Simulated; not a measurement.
# How the atoms of PtTe₂ vibrate

Moncheite (PtTe₂, space group P3̄m1, No. 164), with a = 4.044 Å and c = 5.138 Å. Drawn are two of the zone-centre modes. The arrows give direction and relative size of each atom's displacement. Modes computed with PBEsol by linear response (a plane-wave cutoff of 420 eV and 15 × 15 × 10 k-points), at the computed lattice constants.

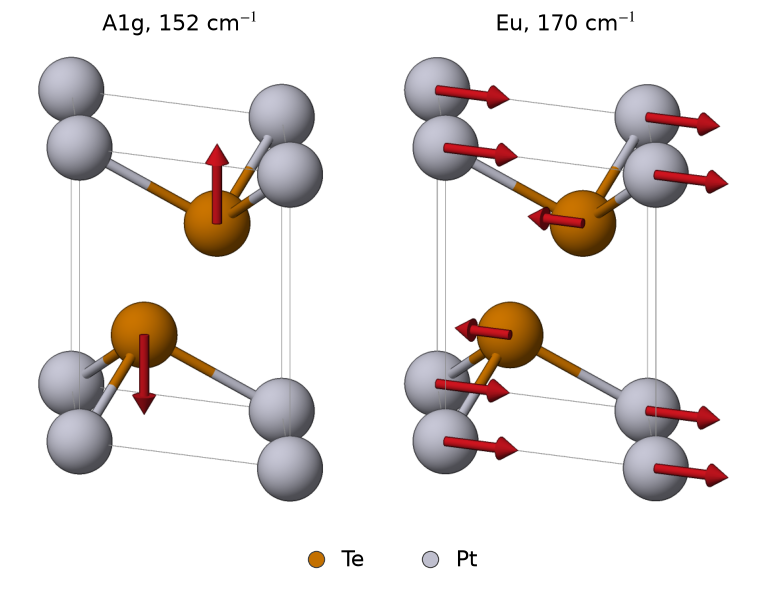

The A1g mode at 152 cm⁻¹: only Te atoms move. The Eu mode at 170 cm⁻¹ is twofold, so the motion can also point elsewhere; in it Pt has 57 % of the kinetic energy.

The run (DFPT phonons, PBEsol, Te2Pt, 3 atoms, k-mesh 15×15×10, cutoff 420 eV) took 4.7 min on 4 threads of AMD EPYC (Zen 3), shared host.
